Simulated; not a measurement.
Geometry relaxation of HfSn31O32 (part 1 of 4)

The run: geometry relaxation of HfSn31O32 (defect cell, 64 atoms in the cell). Method and program: DFT PBE, scalar-relativistic, plane waves, PAW, spin-polarised.

The structure derives from an entry of the Crystallography Open Database.

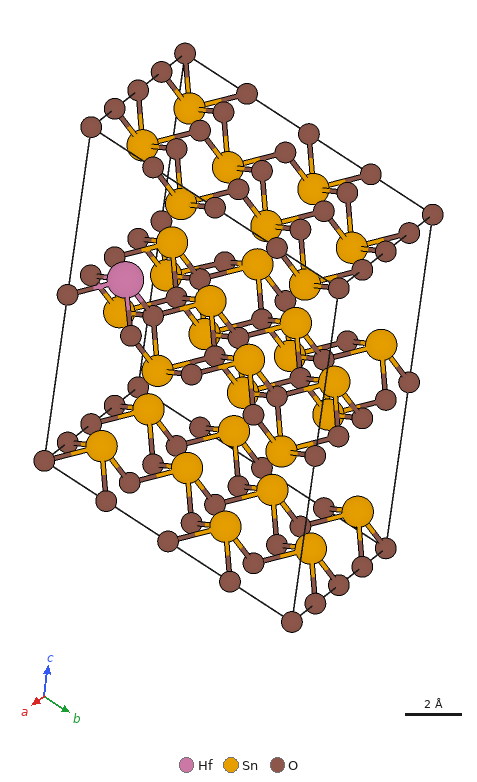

Fig. 1: The input geometry (ball-and-stick view of the cell of the calculation, seen slightly off an axis). An atom can appear more than once, as a periodic image.

**Input file**
```yaml
crystal:
  lattice:
    - [-7.5972, -7.5972, 0.0]
    - [7.5972, -7.5972, 0.0]
    - [0.0, 7.5972, 9.6816]
  atoms:
    - { symbol: Hf, position: [0.9345324866, 0.1858006781, 0.6175926382], spin: 0.5 }
    - { symbol: Sn, position: [0.934225, 0.184225, 0.11845] }
    - { symbol: Sn, position: [0.684225, 0.434225, 0.61845] }
    - { symbol: Sn, position: [0.934225, 0.684225, 0.11845] }
    - { symbol: Sn, position: [0.434225, 0.184225, 0.61845] }
    - { symbol: Sn, position: [0.684225, 0.434225, 0.11845] }
    - { symbol: Sn, position: [0.934225, 0.684225, 0.61845] }
    - { symbol: Sn, position: [0.434225, 0.184225, 0.11845] }
    - { symbol: Sn, position: [0.684225, 0.934225, 0.11845] }
    - { symbol: Sn, position: [0.184225, 0.434225, 0.61845] }
    - { symbol: Sn, position: [0.434225, 0.684225, 0.11845] }
    - { symbol: Sn, position: [0.684225, 0.934225, 0.61845] }
    - { symbol: Sn, position: [0.184225, 0.434225, 0.11845] }
    - { symbol: Sn, position: [0.434225, 0.684225, 0.61845] }
    - { symbol: Sn, position: [0.184225, 0.934225, 0.11845] }
    - { symbol: Sn, position: [0.184225, 0.934225, 0.61845] }
    - { symbol: Sn, position: [0.815775, 0.315775, 0.38155] }
    - { symbol: Sn, position: [0.565775, 0.065775, 0.38155] }
    - { symbol: Sn, position: [0.815775, 0.315775, 0.88155] }
    - { symbol: Sn, position: [0.565775, 0.065775, 0.88155] }
    - { symbol: Sn, position: [0.815775, 0.815775, 0.88155] }
    - { symbol: Sn, position: [0.315775, 0.315775, 0.38155] }
    - { symbol: Sn, position: [0.565775, 0.565775, 0.88155] }
    - { symbol: Sn, position: [0.815775, 0.815775, 0.38155] }
    - { symbol: Sn, position: [0.065775, 0.065775, 0.38155] }
    - { symbol: Sn, position: [0.315775, 0.315775, 0.88155] }
    - { symbol: Sn, position: [0.565775, 0.565775, 0.38155] }
    - { symbol: Sn, position: [0.065775, 0.065775, 0.88155] }
    - { symbol: Sn, position: [0.315775, 0.815775, 0.88155] }
    - { symbol: Sn, position: [0.065775, 0.565775, 0.88155] }
    - { symbol: Sn, position: [0.315775, 0.815775, 0.38155] }
    - { symbol: Sn, position: [0.065775, 0.565775, 0.38155] }
    - { symbol: O, position: [0.0, 0.0, 0.0] }
    - { symbol: O, position: [0.0007385821, 5.92305e-05, 0.4977001996], spin: 0.5 }
    - { symbol: O, position: [0.0, 0.5, 0.5] }
    - { symbol: O, position: [0.5, 0.0, 0.0] }
    - { symbol: O, position: [0.7493238444, 0.2498243521, 0.4995435338], spin: 0.5 }
    - { symbol: O, position: [0.0, 0.5, 0.0] }
    - { symbol: O, position: [0.5, 0.0, 0.5] }
    - { symbol: O, position: [0.75, 0.25, 0.0] }
    - { symbol: O, position: [0.5, 0.5, 0.5] }
    - { symbol: O, position: [0.75, 0.75, 0.0] }
    - { symbol: O, position: [0.25, 0.25, 0.5] }
    - { symbol: O, position: [0.5, 0.5, 0.0] }
    - { symbol: O, position: [0.75, 0.75, 0.5] }
    - { symbol: O, position: [0.25, 0.25, 0.0] }
    - { symbol: O, position: [0.25, 0.75, 0.0] }
    - { symbol: O, position: [0.25, 0.75, 0.5] }
    - { symbol: O, position: [0.75, 0.0, 0.0] }
    - { symbol: O, position: [-0.0017845894, 0.2550061007, 0.497498377], spin: 0.5 }
    - { symbol: O, position: [0.7488703583, -0.002150353, 0.4994696933], spin: 0.5 }
    - { symbol: O, position: [0.0, 0.25, 0.0] }
    - { symbol: O, position: [0.75, 0.5, 0.5] }
    - { symbol: O, position: [0.0, 0.75, 0.0] }
    - { symbol: O, position: [0.25, 0.0, 0.0] }
    - { symbol: O, position: [0.5, 0.25, 0.5] }
    - { symbol: O, position: [0.75, 0.5, 0.0] }
    - { symbol: O, position: [0.0, 0.75, 0.5] }
    - { symbol: O, position: [0.25, 0.0, 0.5] }
    - { symbol: O, position: [0.5, 0.25, 0.0] }
    - { symbol: O, position: [0.25, 0.5, 0.5] }
    - { symbol: O, position: [0.5, 0.75, 0.0] }
    - { symbol: O, position: [0.25, 0.5, 0.0] }
    - { symbol: O, position: [0.5, 0.75, 0.5] }
magnetization:
  spin_polarized: true
basis:
  ecutwfc: 420
  fft_grid_basis: typed
kpoints:
  mp_grid: { grid: [1, 1, 1] }
hamiltonian:
  xc: pbe
  pseudopotentials: { kind: paw }
scf:
  occupations: { method: gaussian, width: 0.05 }
output:
  forces: true
  stress: false
  eigenvalues: false
  bader: false
  write_density: false
  volumetric_format: npy
  populations: true
relax:
  adjacent_minimum: "off"
  max_steps: 30
  f_tol: 0.05
```

Machine: 8 threads of Arm Neoverse V1, 24 GiB of memory available, shared host.

Launched with:
```bash
dft run input.yaml --threads 8 --pin off --max-ram 16384MiB --backend cpu --events-out ev --progress --plain --runs-dir out
```

**What the program printed**
```
settings of this run that can trade accuracy for cost: output.eigenvalues: false. Do not mix this run's numbers with those of runs without the same settings; the input reference describes each key
Engine: dft, aarch64-unknown-linux-gnu
Pseudopotentials: kind: paw
Pseudopotential: Hf, paw, valence charge 26, recommended cutoff 420 eV (normal), Hf.paw
Pseudopotential: Sn, paw, valence charge 14, recommended cutoff 420 eV (normal), Sn.paw
Pseudopotential: O, paw, valence charge 6, recommended cutoff 420 eV (normal), O.paw
Functional definition: PBE
  parameter kappa = 0.804
  parameter beta = 0.06672455060314922
  exchange = pbe_x(kappa = kappa, mu = beta*pi^2/3)
  correlation = pbe_c(beta = beta)
Crystal: 64 atoms, lattice volume = 1117.594 Å³
Basis set: ecut = 420 eV, 21881 PW (Γ), exchange–correlation on 144×144×180 points (8 copies of the dense FFT grid, shifted against one another)
Bands: 393, of which v1, the nominal top of the filled ones, is band 326 counted from 1 (325 counted from 0)
Symmetry: 1 space group operations
Space group: P1 (ITA 1), of the structure as read, at distance tolerance 1.0e-4 Å
Magnetic group: BNS 1.1 (UNI 1), of the structure as read, at distance tolerance 1.0e-4 Å
k-points: 1
Non-local potential: Hf, projectors of the file, l = 0: 3, l = 1: 2, l = 2: 2, l = 3: 3
Non-local potential: Sn, projectors of the file, l = 0: 2, l = 1: 2, l = 2: 2, l = 3: 2
Non-local potential: O, projectors of the file, l = 0: 2, l = 1: 2, l = 2: 1
PAW form: soft (Blöchl's): semilocal exchange-correlation on the pseudo side does not see the compensation charge
PAW one-centre angular grid: Hf, 590 points (default); XC on 64 Gauss nodes
PAW one-centre angular grid: Sn, 590 points (default); XC on 64 Gauss nodes
PAW one-centre angular grid: O, 110 points (default); XC on 64 Gauss nodes
Initial density: superposition of atomic densities (chi_scale 0.1, normalization cell, long waves kept (reshape's long-wave potential 0.48 eV rms))
Starting moments: Σ|m| = 2.5 μB on 5 of 64 sites
Initial wavefunctions: pseudopotential atomic-orbital guess
Functional: x = pbe(κ = 0.804, μ = 0.2195149727645171), c = pbe(β = 0.06672455060314922)
SCF iter   1: F=—  HF=-220644.375530 eV  |F-HF|=—  |Δ(HF+E_count)|=         —  Δρ=3.54e-2 (↑3.54e-2 ↓3.20e-2)  dr2=1.38e2  dr2_m=4.57e-1  M=1.902 μB ∫|m|=2.091 μB  β_m=0.30  ethr=3.10e-3  ⟨swp⟩=6.0  Hψ=2940  notcnv=0  defer=3
Mixer restart at iter 1: flushing history
preconditioner: auto → Resta (q_TF=auto, 2.494 Å⁻¹)  ε∞=3.4  [insulator: Δε(μ)=0.122 eV  Ē_g=18.280 eV  σ=0.050 eV  W_gap=0.92  n_scr=290 (ndim 8)  ℏωp=28.2 eV  f_vac=0.000  D(μ)=6.24/eV (n_scr^D=14)  ε∞_Penn≈3.4]
spin=Collinear: Resta preconditioning applied to the charge; magnetization (m = ρ↑ − ρ↓) channel mixes plain (no charge-response kernel on spin).
SCF iter   2: F=—  HF=-220629.699185 eV  |F-HF|=—  |Δ(HF+E_count)|=    1.47e1  Δρ=1.76e-2 (↑1.76e-2 ↓1.67e-2)  dr2=1.63e1  dr2_m=3.59e-1  M=1.441 μB ∫|m|=1.582 μB  β_m=0.35  ethr=3.10e-3  ⟨swp⟩=3.0  Hψ=1581  notcnv=0  defer=120
SCF iter   3: F=—  HF=-220628.165914 eV  |F-HF|=—  |Δ(HF+E_count)|=    1.53e0  Δρ=1.15e-2 (↑1.00e-2 ↓1.15e-2)  dr2=5.74e0  dr2_m=1.72e-1  M=1.634 μB ∫|m|=1.732 μB  β_m=0.54  ethr=2.50e-3  ⟨swp⟩=2.0  Hψ=1188  notcnv=0  defer=120
SCF iter   4: F=—  HF=-220630.660021 eV  |F-HF|=—  |Δ(HF+E_count)|=    2.49e0  Δρ=4.01e-3 (↑4.01e-3 ↓3.85e-3)  dr2=7.52e-1  dr2_m=1.83e-2  M=1.882 μB ∫|m|=1.978 μB  β_m=0.60  ethr=8.80e-4  ⟨swp⟩=3.0  Hψ=1455  notcnv=0  defer=120
SCF iter   5: F=—  HF=-220630.922487 eV  |F-HF|=—  |Δ(HF+E_count)|=   2.62e-1  Δρ=2.49e-3 (↑2.49e-3 ↓1.84e-3)  dr2=2.13e-1  dr2_m=1.13e-2  M=2.000 μB ∫|m|=2.114 μB  β_m=0.66  ethr=1.15e-4  ⟨swp⟩=2.0  Hψ=1568  notcnv=0  defer=122
SCF iter   6: F=—  HF=-220630.957332 eV  |F-HF|=—  |Δ(HF+E_count)|=         —  Δρ=2.41e-3 (↑2.41e-3 ↓1.12e-3)  dr2=1.54e-1  dr2_m=1.52e-2  M=2.018 μB ∫|m|=2.140 μB  β_m=0.66  ethr=3.26e-5  ⟨swp⟩=2.5  Hψ=1449  notcnv=0  defer=122
SCF iter   7: F=—  HF=-220630.971565 eV  |F-HF|=—  |Δ(HF+E_count)|=   1.42e-2  Δρ=1.41e-3 (↑1.41e-3 ↓4.97e-4)  dr2=6.44e-2  dr2_m=4.15e-3  M=2.013 μB ∫|m|=2.120 μB  β_m=0.83  ethr=2.36e-5  ⟨swp⟩=2.5  Hψ=1451  notcnv=0  defer=122
SCF iter   8: F=—  HF=-220630.974176 eV  |F-HF|=—  |Δ(HF+E_count)|=   2.61e-3  Δρ=5.33e-4 (↑5.09e-4 ↓5.33e-4)  dr2=1.19e-2  dr2_m=4.01e-5  M=2.002 μB ∫|m|=2.094 μB  β_m=0.70  ethr=9.88e-6  ⟨swp⟩=2.0  Hψ=1450  notcnv=0  defer=122
SCF iter   9: F=—  HF=-220630.971905 eV  |F-HF|=—  |Δ(HF+E_count)|=   2.27e-3  Δρ=4.64e-4 (↑4.64e-4 ↓1.77e-4)  dr2=4.80e-3  dr2_m=7.48e-4  M=2.001 μB ∫|m|=2.097 μB  β_m=0.67  ethr=1.83e-6  ⟨swp⟩=2.0  Hψ=1439  notcnv=0  defer=122
SCF iter  10: F=—  HF=-220630.972409 eV  |F-HF|=—  |Δ(HF+E_count)|=   5.04e-4  Δρ=1.44e-4 (↑1.44e-4 ↓8.36e-5)  dr2=4.58e-4  dr2_m=7.57e-5  M=2.002 μB ∫|m|=2.101 μB  β_m=0.72  ethr=7.36e-7  ⟨swp⟩=2.0  Hψ=1441  notcnv=0  defer=122
SCF iter  11: F=—  HF=-220630.972612 eV  |F-HF|=—  |Δ(HF+E_count)|=   2.03e-4  Δρ=4.39e-5 (↑4.39e-5 ↓3.10e-5)  dr2=8.32e-5  dr2_m=2.40e-6  M=2.003 μB ∫|m|=2.104 μB  β_m=0.70  ethr=7.02e-8  ⟨swp⟩=2.0  Hψ=1442  notcnv=0  defer=122
SCF iter  12: F=—  HF=-220630.972641 eV  |F-HF|=—  |Δ(HF+E_count)|=   2.87e-5  Δρ=2.21e-5 (↑2.21e-5 ↓2.13e-5)  dr2=1.92e-5  dr2_m=2.00e-7  M=2.003 μB ∫|m|=2.104 μB  β_m=0.66  ethr=1.28e-8  ⟨swp⟩=2.0  Hψ=1437  notcnv=0  defer=122
SCF iter  13: F=-220630.972642 eV  HF=-220630.972643 eV  |F-HF|=5.59e-7  |Δ(HF+E_count)|=   1.97e-6  Δρ=1.08e-5 (↑1.08e-5 ↓7.34e-6)  dr2=4.45e-6  dr2_m=1.41e-7  M=2.003 μB ∫|m|=2.104 μB  ethr=2.94e-9  ⟨swp⟩=1.0  Hψ=2062  notcnv=0
SCF 1 converged in 13 iterations: F = -220630.972642 eV  dr2 = 4.45e-6
  greatest PAW one-centre occupation: 0.999 electrons in one spin orbital (limit 2), on the Hf atom at site 0 (counted from 0), in its partial waves of l = 0
relax step   1: F+E_penalty+E_count = -220630.97264204 eV  Δ(F+E_penalty+E_count) = +0.000e0 eV  max|allowed force component| = 3.527e0 eV/Å  Δτ_max = 0.0000 Å  (13 SCF iters, dr2 threshold 6.25e-5 eV, accepted)
Initial density: handed on by an earlier stage of this run
Starting moments: Σ|m| = 2.5 μB on 5 of 64 sites; this step starts from the density that it was given
Initial wavefunctions: those handed on with the density
iter 1 solved again at ethr=4.07e-4 eV; its pass at ethr=3.10e-3 eV (dr2=2.66e0 eV) is discarded
SCF iter   1: F=—  HF=-220632.754414 eV  |F-HF|=—  |Δ(HF+E_count)|=         —  Δρ=8.42e-3 (↑8.42e-3 ↓8.18e-3)  dr2=2.66e0  dr2_m=1.59e-1  M=1.877 μB ∫|m|=2.027 μB  β_m=0.30  ethr=4.07e-4  ⟨swp⟩=1.5  Hψ=3346  notcnv=0  defer=52
preconditioner: auto → Kerker (q_TF=auto, 2.494 Å⁻¹)  [metal: Δε(μ)=0.010 eV  Ē_g=17.874 eV  σ=0.050 eV  W_gap=0.11  n_scr=290 (ndim 8)  ℏωp=28.2 eV  f_vac=0.018  D(μ)=30.66/eV (n_scr^D=202)]
spin=Collinear: Kerker preconditioning applied to the charge; magnetization (m = ρ↑ − ρ↓) channel mixes plain (no charge-response kernel on spin).
SCF iter   2: F=—  HF=-220632.609332 eV  |F-HF|=—  |Δ(HF+E_count)|=   1.45e-1  Δρ=6.06e-3 (↑6.06e-3 ↓5.64e-3)  dr2=1.59e0  dr2_m=8.42e-2  M=1.936 μB ∫|m|=2.059 μB  β_m=0.63  ethr=4.07e-4  ⟨swp⟩=2.5  Hψ=799  notcnv=0  defer=120
preconditioner: auto → Resta (q_TF=auto, 2.494 Å⁻¹)  ε∞=3.5  [insulator: Δε(μ)=0.077 eV  Ē_g=17.875 eV  σ=0.050 eV  W_gap=0.52  n_scr=290 (ndim 8)  ℏωp=28.2 eV  f_vac=0.019  D(μ)=32.12/eV (n_scr^D=226)  ε∞_Penn≈3.5]
spin=Collinear: Resta preconditioning applied to the charge; magnetization (m = ρ↑ − ρ↓) channel mixes plain (no charge-response kernel on spin).
SCF iter   3: F=—  HF=-220632.458694 eV  |F-HF|=—  |Δ(HF+E_count)|=   1.51e-1  Δρ=2.11e-3 (↑2.11e-3 ↓1.94e-3)  dr2=2.26e-1  dr2_m=1.23e-3  M=1.974 μB ∫|m|=2.044 μB  β_m=0.57  ethr=2.44e-4  ⟨swp⟩=3.5  Hψ=1463  notcnv=0  defer=120
SCF iter   4: F=—  HF=-220632.438670 eV  |F-HF|=—  |Δ(HF+E_count)|=   2.00e-2  Δρ=7.43e-4 (↑5.89e-4 ↓7.43e-4)  dr2=2.15e-2  dr2_m=5.64e-4  M=1.960 μB ∫|m|=2.037 μB  β_m=0.69  ethr=3.46e-5  ⟨swp⟩=2.5  Hψ=1138  notcnv=0  defer=121
SCF iter   5: F=—  HF=-220632.442192 eV  |F-HF|=—  |Δ(HF+E_count)|=   3.52e-3  Δρ=4.00e-4 (↑3.96e-4 ↓4.00e-4)  dr2=8.17e-3  dr2_m=3.97e-5  M=1.977 μB ∫|m|=2.057 μB  β_m=0.63  ethr=3.29e-6  ⟨swp⟩=2.0  Hψ=1438  notcnv=0  defer=121
SCF iter   6: F=—  HF=-220632.441356 eV  |F-HF|=—  |Δ(HF+E_count)|=   8.36e-4  Δρ=1.43e-4 (↑1.42e-4 ↓1.43e-4)  dr2=8.64e-4  dr2_m=1.52e-5  M=1.979 μB ∫|m|=2.063 μB  β_m=0.63  ethr=1.25e-6  ⟨swp⟩=2.0  Hψ=1438  notcnv=0  defer=121
SCF iter   7: F=—  HF=-220632.441474 eV  |F-HF|=—  |Δ(HF+E_count)|=   1.18e-4  Δρ=6.70e-5 (↑4.54e-5 ↓6.70e-5)  dr2=1.37e-4  dr2_m=8.01e-6  M=1.981 μB ∫|m|=2.068 μB  β_m=0.72  ethr=1.33e-7  ⟨swp⟩=2.0  Hψ=1437  notcnv=0  defer=121
SCF iter   8: F=—  HF=-220632.441588 eV  |F-HF|=—  |Δ(HF+E_count)|=   1.14e-4  Δρ=3.05e-5 (↑1.90e-5 ↓3.05e-5)  dr2=2.35e-5  dr2_m=2.54e-6  M=1.983 μB ∫|m|=2.072 μB  β_m=0.76  ethr=2.11e-8  ⟨swp⟩=2.0  Hψ=1440  notcnv=0  defer=121
iter 9 did not close the SCF: its close was put off for a magnetic moment that had not settled (scf_convergence_deferred on its scf_iter line)
SCF iter   9: F=-220632.441600 eV  HF=-220632.441611 eV  |F-HF|=1.11e-5  |Δ(HF+E_count)|=   2.26e-5  Δρ=2.02e-5 (↑2.02e-5 ↓1.79e-5)  dr2=1.51e-5  dr2_m=7.06e-7  M=1.983 μB ∫|m|=2.074 μB  β_m=0.69  ethr=3.61e-9  ⟨swp⟩=1.0  Hψ=2248  notcnv=0
SCF iter  10: F=-220632.441612 eV  HF=-220632.441612 eV  |F-HF|=7.09e-8  |Δ(HF+E_count)|=   6.62e-7  Δρ=8.85e-6 (↑8.85e-6 ↓8.84e-6)  dr2=3.09e-6  dr2_m=4.52e-7  M=1.983 μB ∫|m|=2.075 μB  ethr=2.32e-9  ⟨swp⟩=1.0  Hψ=2234  notcnv=0
SCF 2 converged in 10 iterations: F = -220632.441612 eV  dr2 = 3.09e-6
relax step   2: F+E_penalty+E_count = -220632.44161154 eV  Δ(F+E_penalty+E_count) = -1.469e0 eV  max|allowed force component| = 6.601e-1 eV/Å  Δτ_max = 0.1926 Å  (10 SCF iters, dr2 threshold 1.00e-4 eV, accepted)
[... from here on the SCF iterations and repeated set-up lines of each step are left out, up to the last step ...]
SCF 3 converged in 11 iterations: F = -220632.623036 eV  dr2 = 9.38e-6
relax step   3: F+E_penalty+E_count = -220632.62303554 eV  Δ(F+E_penalty+E_count) = -1.814e-1 eV  max|allowed force component| = 7.074e-1 eV/Å  Δτ_max = 0.1952 Å  (11 SCF iters, dr2 threshold 2.72e-5 eV, accepted)
SCF 4 converged in 10 iterations: F = -220632.707596 eV  dr2 = 3.80e-7
relax step   4: F+E_penalty+E_count = -220632.70759581 eV  Δ(F+E_penalty+E_count) = -8.456e-2 eV  max|allowed force component| = 5.431e-1 eV/Å  Δτ_max = 0.2000 Å  (10 SCF iters, dr2 threshold 3.13e-5 eV, accepted)
SCF 5 converged in 7 iterations: F = -220632.908769 eV  dr2 = 4.53e-5
relax step   5: F+E_penalty+E_count = -220632.90876851 eV  Δ(F+E_penalty+E_count) = -2.012e-1 eV  max|allowed force component| = 2.553e-1 eV/Å  Δτ_max = 0.2000 Å  (7 SCF iters, dr2 threshold 1.00e-4 eV, accepted)
SCF 6 converged in 8 iterations: F = -220632.801849 eV  dr2 = 2.00e-6
relax step   6: F+E_penalty+E_count = -220632.80184925 eV  Δ(F+E_penalty+E_count) = +1.069e-1 eV  max|allowed force component| = 2.705e-1 eV/Å  Δτ_max = 0.2000 Å  (8 SCF iters, dr2 threshold 1.44e-5 eV, rejected (line search))
SCF 7 converged in 10 iterations: F = -220632.994325 eV  dr2 = 3.38e-8
relax step   7: F+E_penalty+E_count = -220632.99432544 eV  Δ(F+E_penalty+E_count) = -8.556e-2 eV  max|allowed force component| = 9.751e-2 eV/Å  Δτ_max = 0.0801 Å  (10 SCF iters, accepted)
SCF 8 converged in 8 iterations: F = -220632.998157 eV  dr2 = 1.45e-8
relax step   8: F+E_penalty+E_count = -220632.99815698 eV  Δ(F+E_penalty+E_count) = -3.832e-3 eV  max|allowed force component| = 6.527e-2 eV/Å  Δτ_max = 0.0151 Å  (8 SCF iters, accepted)
```

Cost: the run behind this (64 atoms in its input) took 2.7 min (wall time) on 8 threads of Arm Neoverse V1. The machine was shared, and the program was a development build.
